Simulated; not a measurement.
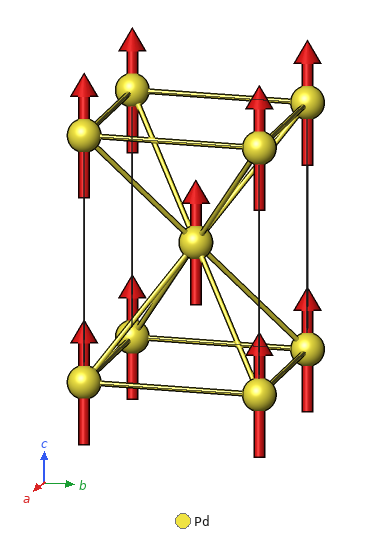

Structure drawing (ball-and-stick), viewed slightly off an axis. One simulation cell is framed, with atoms on its boundary repeated. Arrows are the site magnetic moments above 0.25 μB; longer means larger, and red and blue are up and down (without spin-orbit coupling the axis itself is arbitrary).

This is the state reached for Pd. Method: DFT, PBEsol, plane waves (420 eV) with PAW, scalar-relativistic; a 19×19×13 mesh of k-points, Fermi-Dirac smearing of 0.05 eV, collinear spins.

Q: What magnetic order is shown?

A: Ferromagnetic (within this cell). Site moments: 2 Pd +0.3 μB. The net spin moment of the whole cell is 0.6 μB.

It goes back to a structure as deposited in the Crystallography Open Database. Earlier steps of the study may have refined or changed the cell and positions. A calculation with the program used it as input.

At this level of theory the cell isn't at rest (stretched, at -17 GPa), so its distances can differ from those at equilibrium, the more so the softer the solid, and its magnetic state may change on relaxation.

Run time: the PBEsol equation of state behind this (2 atoms in its input) took 4.4 min of wall time on one thread (processor not recorded). The program was a development build.
